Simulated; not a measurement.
# Run report: Mo₁₂S₂₃O, field-gradient calculation (part 1 of 3)

The run: field-gradient calculation of Mo₁₂S₂₃O (defect cell, 36 atoms in the cell). Method and program: DFT, PBE, dispersion d3bj, plane waves, PAW, no spin polarisation.

The structure derives from an entry of the Crystallography Open Database. Figures and captions count atoms from 1; the log counts them from 0 in places.

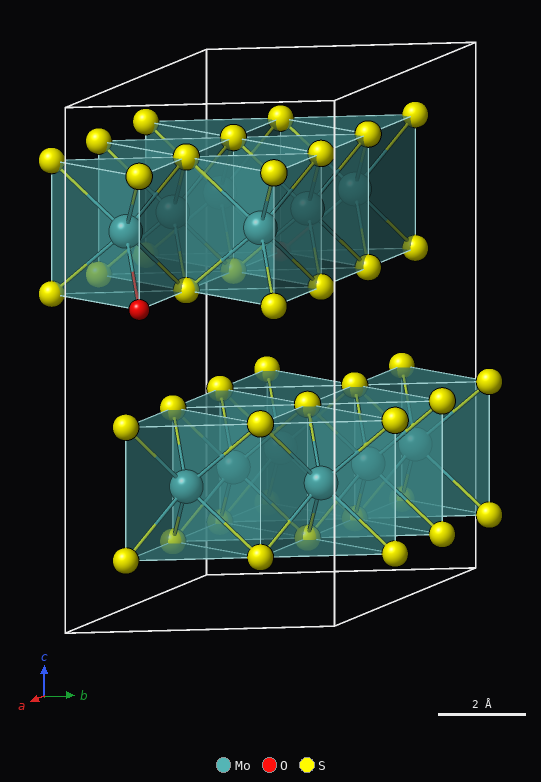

**Figure 1.** The structure as given in the input (polyhedral view of the cell of the calculation, seen slightly off an axis; polyhedra are completed across the faces of the cell). An atom can appear more than once, as a periodic image.

### Input file
```yaml
crystal:
  lattice:
    - [9.507, 0.0, 0.0]
    - [-3.169, 5.4888690092, 0.0]
    - [0.0, 0.0, 12.324]
  atoms:
    - { symbol: Mo, position: [0.1111111111, 0.3333333334, 0.25] }
    - { symbol: Mo, position: [0.1111111111, 0.8333333334, 0.25] }
    - { symbol: Mo, position: [0.4444444444, 0.3333333334, 0.25] }
    - { symbol: Mo, position: [0.4444444444, 0.8333333334, 0.25] }
    - { symbol: Mo, position: [0.7777777778, 0.3333333334, 0.25] }
    - { symbol: Mo, position: [0.7777777778, 0.8333333334, 0.25] }
    - { symbol: Mo, position: [0.2222222222, 0.1666666666, 0.75] }
    - { symbol: Mo, position: [0.2222222222, 0.6666666666, 0.75] }
    - { symbol: Mo, position: [0.5555555556, 0.1666666666, 0.75] }
    - { symbol: Mo, position: [0.5555555556, 0.6666666666, 0.75] }
    - { symbol: Mo, position: [0.8888888889, 0.1666666666, 0.75] }
    - { symbol: Mo, position: [0.8888888889, 0.6666666666, 0.75] }
    - { symbol: O, position: [0.1111111111, 0.3333333334, 0.623] }
    - { symbol: S, position: [0.1111111111, 0.8333333334, 0.623] }
    - { symbol: S, position: [0.4444444444, 0.3333333334, 0.623] }
    - { symbol: S, position: [0.4444444444, 0.8333333334, 0.623] }
    - { symbol: S, position: [0.7777777778, 0.3333333334, 0.623] }
    - { symbol: S, position: [0.7777777778, 0.8333333334, 0.623] }
    - { symbol: S, position: [0.2222222222, 0.1666666666, 0.123] }
    - { symbol: S, position: [0.2222222222, 0.6666666666, 0.123] }
    - { symbol: S, position: [0.5555555556, 0.1666666666, 0.123] }
    - { symbol: S, position: [0.5555555556, 0.6666666666, 0.123] }
    - { symbol: S, position: [0.8888888889, 0.1666666666, 0.123] }
    - { symbol: S, position: [0.8888888889, 0.6666666666, 0.123] }
    - { symbol: S, position: [0.1111111111, 0.3333333334, 0.877] }
    - { symbol: S, position: [0.1111111111, 0.8333333334, 0.877] }
    - { symbol: S, position: [0.4444444444, 0.3333333334, 0.877] }
    - { symbol: S, position: [0.4444444444, 0.8333333334, 0.877] }
    - { symbol: S, position: [0.7777777778, 0.3333333334, 0.877] }
    - { symbol: S, position: [0.7777777778, 0.8333333334, 0.877] }
    - { symbol: S, position: [0.2222222222, 0.1666666666, 0.377] }
    - { symbol: S, position: [0.2222222222, 0.6666666666, 0.377] }
    - { symbol: S, position: [0.5555555556, 0.1666666666, 0.377] }
    - { symbol: S, position: [0.5555555556, 0.6666666666, 0.377] }
    - { symbol: S, position: [0.8888888889, 0.1666666666, 0.377] }
    - { symbol: S, position: [0.8888888889, 0.6666666666, 0.377] }
kpoints:
  mp_grid: { grid: [3, 4, 2] }
scf:
  occupations: { method: fermi_dirac, width: 0.01 }
hamiltonian:
  xc: pbe
  pseudopotentials: { kind: paw }
  dispersion: d3bj
output:
  forces: true
  stress: true
  populations: true
  efg:
    quadrupole_moments_barn: { Mo: -0.022, O: -0.02558, S: -0.0694 }
    contact_densities: true
  write_density: true
  write_potential: true
  elf: true
  volumetric_format: npy
```

Machine: 4 threads of Intel Xeon (Granite Rapids), 16 GiB of memory available, shared host.

Run as:
```bash
dft run input.yaml --threads 4 --pin off --max-ram 8192MiB --backend cpu --events-out ev --progress --plain --runs-dir out
```

### The program's output
```
Mo: output.efg is read without spin–orbit coupling, which moves field gradients at and beside such atoms by some per cent and up to a factor of two; PAW files take it under magnetization.noncollinear and magnetization.spin_orbit
Engine: dft, x86_64-unknown-linux-gnu
Pseudopotentials: kind: paw
Pseudopotential: Mo, paw, valence charge 14, recommended cutoff 420 eV (normal), Mo.paw
Pseudopotential: O, paw, valence charge 6, recommended cutoff 420 eV (normal), O.paw
Pseudopotential: S, paw, valence charge 6, recommended cutoff 420 eV (normal), S.paw
Functional definition: PBE
  parameter kappa = 0.804
  parameter beta = 0.06672455060314922
  exchange = pbe_x(kappa = kappa, mu = beta*pi^2/3)
  correlation = pbe_c(beta = beta)
Crystal: 36 atoms, lattice volume = 643.099 Å³
Basis set: ecut = 420 eV, 12541 PW (Γ), exchange–correlation on 128×90×180 points (8 copies of the dense FFT grid, shifted against one another)
Bands: 192, of which v1, the nominal top of the filled ones, is band 156 counted from 1 (155 counted from 0)
Symmetry: 1 space group operations
Space group: P1 (ITA 1), of the structure as read, at distance tolerance 8.6e-5 Å
k-points: 14 of 24 (time reversal used)
Non-local potential: Mo, projectors of the file, l = 0: 3, l = 1: 2, l = 2: 2, l = 3: 1
Non-local potential: O, projectors of the file, l = 0: 2, l = 1: 2, l = 2: 1
Non-local potential: S, projectors of the file, l = 0: 2, l = 1: 2, l = 2: 2
PAW form: soft (Blöchl's): semilocal exchange-correlation on the pseudo side does not see the compensation charge
PAW one-centre angular grid: Mo, 590 points (default); XC on 64 Gauss nodes
PAW one-centre angular grid: O, 110 points (default); XC on 64 Gauss nodes
PAW one-centre angular grid: S, 110 points (default); XC on 64 Gauss nodes
Initial density: superposition of atomic densities (neutral atoms: chi_scale 0, normalization atom), corrected by the library's trained network
Initial wavefunctions: pseudopotential atomic-orbital guess
Functional: x = pbe(κ = 0.804, μ = 0.2195149727645171), c = pbe(β = 0.06672455060314922)
SCF iter   1: F=—  HF=-80830.655154 eV  |F-HF|=—  |Δ(HF+E_count)|=         —  Δρ=6.11e-3  dr2=1.31e-1  ethr=1.77e-3  ⟨swp⟩=6.0  Hψ=9970  notcnv=0  defer=23
preconditioner: auto → Resta (q_TF=auto, 2.418 Å⁻¹)  ε∞=8.8  [insulator: Δε(μ)=0.898 eV  Ē_g=7.686 eV  σ=0.010 eV  W_gap=1.00  n_scr=158 (ndim 8)  ℏωp=21.5 eV  f_vac=0.021  D(μ)=0.00/eV (n_scr^D=0)  ε∞_Penn≈8.8]
SCF iter   2: F=—  HF=-80830.705517 eV  |F-HF|=—  |Δ(HF+E_count)|=   5.04e-2  Δρ=4.11e-3  dr2=6.56e-2  ethr=4.19e-5  ⟨swp⟩=2.9  Hψ=4719  notcnv=0  defer=420
SCF iter   3: F=—  HF=-80830.718486 eV  |F-HF|=—  |Δ(HF+E_count)|=   1.30e-2  Δρ=2.53e-3  dr2=3.31e-2  ethr=2.10e-5  ⟨swp⟩=3.5  Hψ=3941  notcnv=0  defer=420
SCF iter   4: F=—  HF=-80830.725661 eV  |F-HF|=—  |Δ(HF+E_count)|=   7.17e-3  Δρ=3.98e-4  dr2=3.20e-3  ethr=1.06e-5  ⟨swp⟩=3.9  Hψ=3933  notcnv=0  defer=420
SCF iter   5: F=—  HF=-80830.725464 eV  |F-HF|=—  |Δ(HF+E_count)|=   1.97e-4  Δρ=2.05e-4  dr2=8.59e-4  ethr=1.02e-6  ⟨swp⟩=2.0  Hψ=3117  notcnv=0  defer=420
SCF iter   6: F=—  HF=-80830.725407 eV  |F-HF|=—  |Δ(HF+E_count)|=   5.71e-5  Δρ=1.71e-4  dr2=5.44e-4  ethr=2.75e-7  ⟨swp⟩=2.0  Hψ=3357  notcnv=0  defer=420
SCF iter   7: F=—  HF=-80830.725319 eV  |F-HF|=—  |Δ(HF+E_count)|=   8.76e-5  Δρ=6.64e-5  dr2=8.52e-5  ethr=1.74e-7  ⟨swp⟩=2.0  Hψ=3415  notcnv=0  defer=420
SCF iter   8: F=—  HF=-80830.725688 eV  |F-HF|=—  |Δ(HF+E_count)|=   3.68e-4  Δρ=3.74e-5  dr2=1.83e-5  ethr=2.73e-8  ⟨swp⟩=2.1  Hψ=3502  notcnv=0  defer=418
SCF iter   9: F=—  HF=-80830.725689 eV  |F-HF|=—  |Δ(HF+E_count)|=   1.75e-6  Δρ=2.97e-5  dr2=1.35e-5  ethr=5.88e-9  ⟨swp⟩=2.0  Hψ=3556  notcnv=0  defer=418
SCF iter  10: F=—  HF=-80830.725689 eV  |F-HF|=—  |Δ(HF+E_count)|=   5.82e-7  Δρ=8.41e-6  dr2=9.02e-7  ethr=4.32e-9  ⟨swp⟩=2.0  Hψ=2989  notcnv=0  defer=418
SCF iter  11: F=—  HF=-80830.725689 eV  |F-HF|=—  |Δ(HF+E_count)|=   1.15e-7  Δρ=5.36e-6  dr2=2.15e-7  ethr=2.89e-10  ⟨swp⟩=2.0  Hψ=3780  notcnv=0  defer=418
SCF iter  12: F=—  HF=-80830.725689 eV  |F-HF|=—  |Δ(HF+E_count)|=   3.84e-8  Δρ=4.20e-6  dr2=1.63e-7  ethr=3.21e-11  ⟨swp⟩=13.7  Hψ=19762  notcnv=0
SCF iter  13: F=-80830.725689 eV  HF=-80830.725689 eV  |F-HF|=2.62e-10  |Δ(HF+E_count)|=   9.26e-9  Δρ=1.15e-6  dr2=1.30e-8  ethr=3.21e-11  ⟨swp⟩=6.0  Hψ=15763  notcnv=0
SCF 1 converged in 13 iterations: F = -80830.725689 eV  dr2 = 1.30e-8
  greatest PAW one-centre occupation: 0.998 electrons in one spin orbital (limit 2), on the Mo atom at site 11 (counted from 0), in its partial waves of l = 0
```

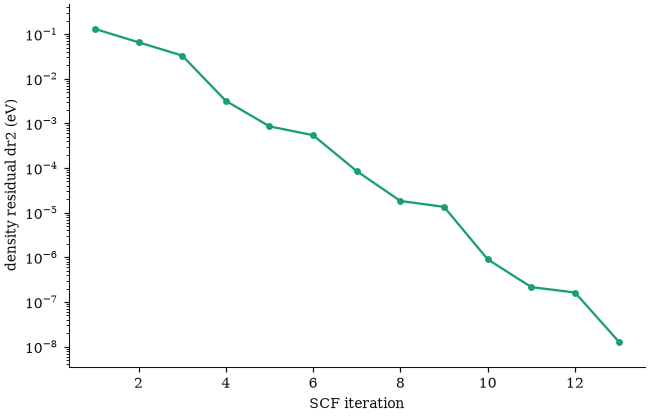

**Figure 2.** Convergence of the self-consistent field: density residual dr2 against the SCF iteration. The residual falls at every step.

```
SCF converged after 13 iterations
Free energy (F): -80830.725689 eV
Harris-Foulkes:  -80830.725689 eV  (|F-HF|=2.62e-10)
Internal energy: -80830.725689 eV  (E = F + TS)
E sigma→0 (E₀):  -80830.725689 eV
Fermi energy:    11.073577 eV
--- Per-component energies (eV) ---
  E_band       = -1951.448410
  E_kinetic    = 7924.231932
  E_local      = -23831.604508  (includes V_loc(G=0)·N_el)
  E_nonlocal   = 2408.595643
  E_hartree    = 9137.847002
  E_xc         = -4513.988749
  E_vxc        = -4860.397206  (∫ρ·V_xc dr)
  E_paw        = -52373.787129  (= ΣΔE_a)
  E_vpaw       = -1867.968208  (= ΣTr[D̂ρ^β])
  E_aug_tail   = 0.002763  (compensation charges beyond the density's cutoff)
  E_ewald      = -19567.298679
  E_disp       = -14.723965  (pairwise vdW)
  E_smearing   = -0.000000  (= −TS)
  E_closure    = 0.000000  (closes the sum)
  Σ components = -80830.725689   (vs F -80830.725689, Δ=0.00e0)
--- Forces (eV/Å), atoms counted from 1 ---
  atom   1  Mo    -0.00066778    -0.00058715     0.00014071
  atom   2  Mo     0.02345432     0.01355903    -0.00481539
  atom   3  Mo    -0.00920208    -0.01198326    -0.00415139
  atom   4  Mo    -0.01568958    -0.00260378    -0.00360945
  atom   5  Mo     0.00882837    -0.01313483    -0.00653322
  atom   6  Mo    -0.00885805     0.01295414    -0.00704018
  atom   7  Mo    -1.21867014     0.70630270    -1.30136717
  atom   8  Mo     0.00182426    -1.40761320    -1.30100690
  atom   9  Mo     0.02566146     0.05582944    -0.11413760
  atom  10  Mo    -0.09655429    -0.09576678    -0.10865991
  atom  11  Mo     1.19459091     0.69515514    -1.25880696
  atom  12  Mo     0.09606475     0.04997686    -0.13073624
  atom  13  O      0.00398123     0.00229634     4.28515379
  atom  14  S      0.05380972     0.03060883     0.19428737
  atom  15  S     -0.18641166    -0.02773571     0.14353280
  atom  16  S     -0.11558301    -0.14631865     0.13395631
  atom  17  S      0.18100817    -0.03106166     0.13183863
  atom  18  S      0.06456729     0.17314321     0.11072173
  atom  19  S      0.00294216     0.00028373     0.06505780
  atom  20  S      0.00170735     0.00251746     0.06505168
  atom  21  S     -0.00094780    -0.00139070     0.07054601
  atom  22  S     -0.00036308     0.00072474     0.06869737
  atom  23  S     -0.00140242    -0.00000164     0.06551035
  atom  24  S     -0.00096377    -0.00127359     0.06818279
  atom  25  S      0.00484264     0.00323760    -0.44988499
  atom  26  S      0.23837086     0.13687859    -0.12747524
  atom  27  S     -0.08746671    -0.14681727    -0.07213180
  atom  28  S     -0.16555697    -0.00148149    -0.06671437
  atom  29  S      0.08308063    -0.14827001    -0.07685818
  atom  30  S     -0.07726997     0.15173766    -0.07765619
  atom  31  S     -0.02592931     0.01430301    -0.03407514
  atom  32  S     -0.00079777    -0.02964685    -0.03479949
  atom  33  S     -0.00158806    -0.00103263    -0.06424324
  atom  34  S     -0.00316774    -0.00160629    -0.06295482
  atom  35  S      0.02778282     0.01706214    -0.03650614
  atom  36  S      0.00457185     0.00175618    -0.05857690
  max |Σ_I F_I| component: 6.36e-5 eV/Å
--- Stress (GPa, compression-positive) ---
       -3.663690       0.002295      -0.001925
        0.002295      -3.670024      -0.002188
       -0.001925      -0.002188      -3.684164
  P = ⅓ Tr σ = -3.6726 GPa (-36.726 kbar)
--- PAW observables at the nuclei: V_zz in 10²¹ V/m², potentials from the cell's mean, atoms counted from 1 ---
  atom   1  Mo V_zz =    -7.547352   η = 0.0029   by run symmetry: allowed   C_q = +4.0149 MHz
            electrostatic potential = -6350.883536 V   contact ρ = 595254.672141 e/Å³
  atom   2  Mo V_zz =    -7.556359   η = 0.0035   by run symmetry: allowed   C_q = +4.0197 MHz
            electrostatic potential = -6350.885991 V   contact ρ = 595254.656324 e/Å³
  atom   3  Mo V_zz =    -7.517949   η = 0.0089   by run symmetry: allowed   C_q = +3.9992 MHz
            electrostatic potential = -6350.882178 V   contact ρ = 595254.618275 e/Å³
  atom   4  Mo V_zz =    -7.515116   η = 0.0072   by run symmetry: allowed   C_q = +3.9977 MHz
            electrostatic potential = -6350.882082 V   contact ρ = 595254.617041 e/Å³
  atom   5  Mo V_zz =    -7.510830   η = 0.0047   by run symmetry: allowed   C_q = +3.9954 MHz
            electrostatic potential = -6350.883222 V   contact ρ = 595254.619444 e/Å³
  atom   6  Mo V_zz =    -7.500540   η = 0.0041   by run symmetry: allowed   C_q = +3.9900 MHz
            electrostatic potential = -6350.883982 V   contact ρ = 595254.620618 e/Å³
  atom   7  Mo V_zz =    -8.729808   η = 0.6626   by run symmetry: allowed   C_q = +4.6439 MHz
            electrostatic potential = -6350.544480 V   contact ρ = 595253.470070 e/Å³
  atom   8  Mo V_zz =    -8.715768   η = 0.6642   by run symmetry: allowed   C_q = +4.6364 MHz
            electrostatic potential = -6350.544123 V   contact ρ = 595253.469534 e/Å³
  atom   9  Mo V_zz =    -7.403459   η = 0.0209   by run symmetry: allowed   C_q = +3.9383 MHz
            electrostatic potential = -6350.802626 V   contact ρ = 595254.573475 e/Å³
  atom  10  Mo V_zz =    -7.583773   η = 0.0767   by run symmetry: allowed   C_q = +4.0342 MHz
            electrostatic potential = -6350.805413 V   contact ρ = 595254.685104 e/Å³
  atom  11  Mo V_zz =    -8.631671   η = 0.6414   by run symmetry: allowed   C_q = +4.5917 MHz
            electrostatic potential = -6350.540309 V   contact ρ = 595253.531372 e/Å³
  atom  12  Mo V_zz =    -7.783225   η = 0.0725   by run symmetry: allowed   C_q = +4.1403 MHz
            electrostatic potential = -6350.809531 V   contact ρ = 595254.767077 e/Å³
  atom  13  O  V_zz =    +0.895295   η = 0.0767   by run symmetry: allowed   C_q = -0.5538 MHz
            electrostatic potential = -625.567620 V   contact ρ = 2162.890189 e/Å³
  atom  14  S  V_zz =    -4.439881   η = 0.4921   by run symmetry: allowed   C_q = +7.4505 MHz
            electrostatic potential = -1636.395981 V   contact ρ = 19771.713061 e/Å³
  atom  15  S  V_zz =    -4.861558   η = 0.2641   by run symmetry: allowed   C_q = +8.1581 MHz
            electrostatic potential = -1636.376487 V   contact ρ = 19771.640257 e/Å³
  atom  16  S  V_zz =    -4.851507   η = 0.2348   by run symmetry: allowed   C_q = +8.1412 MHz
            electrostatic potential = -1636.382287 V   contact ρ = 19771.608957 e/Å³
  atom  17  S  V_zz =    -4.872380   η = 0.2297   by run symmetry: allowed   C_q = +8.1763 MHz
            electrostatic potential = -1636.375521 V   contact ρ = 19771.649189 e/Å³
  atom  18  S  V_zz =    -4.899081   η = 0.2307   by run symmetry: allowed   C_q = +8.2211 MHz
            electrostatic potential = -1636.380963 V   contact ρ = 19771.627307 e/Å³
  atom  19  S  V_zz =    -5.226741   η = 0.0018   by run symmetry: allowed   C_q = +8.7709 MHz
            electrostatic potential = -1636.445526 V   contact ρ = 19771.365324 e/Å³
  atom  20  S  V_zz =    -5.226381   η = 0.0015   by run symmetry: allowed   C_q = +8.7703 MHz
            electrostatic potential = -1636.445537 V   contact ρ = 19771.365547 e/Å³
  atom  21  S  V_zz =    -5.201706   η = 0.0050   by run symmetry: allowed   C_q = +8.7289 MHz
            electrostatic potential = -1636.445516 V   contact ρ = 19771.374682 e/Å³
  atom  22  S  V_zz =    -5.186878   η = 0.0075   by run symmetry: allowed   C_q = +8.7040 MHz
            electrostatic potential = -1636.444556 V   contact ρ = 19771.366907 e/Å³
  atom  23  S  V_zz =    -5.231389   η = 0.0051   by run symmetry: allowed   C_q = +8.7787 MHz
            electrostatic potential = -1636.445118 V   contact ρ = 19771.368600 e/Å³
  atom  24  S  V_zz =    -5.164061   η = 0.0110   by run symmetry: allowed   C_q = +8.6657 MHz
            electrostatic potential = -1636.444864 V   contact ρ = 19771.352304 e/Å³
  atom  25  S  V_zz =    -5.405077   η = 0.0003   by run symmetry: allowed   C_q = +9.0702 MHz
            electrostatic potential = -1636.366449 V   contact ρ = 19771.376949 e/Å³
  atom  26  S  V_zz =    -5.652673   η = 0.2336   by run symmetry: allowed   C_q = +9.4857 MHz
```
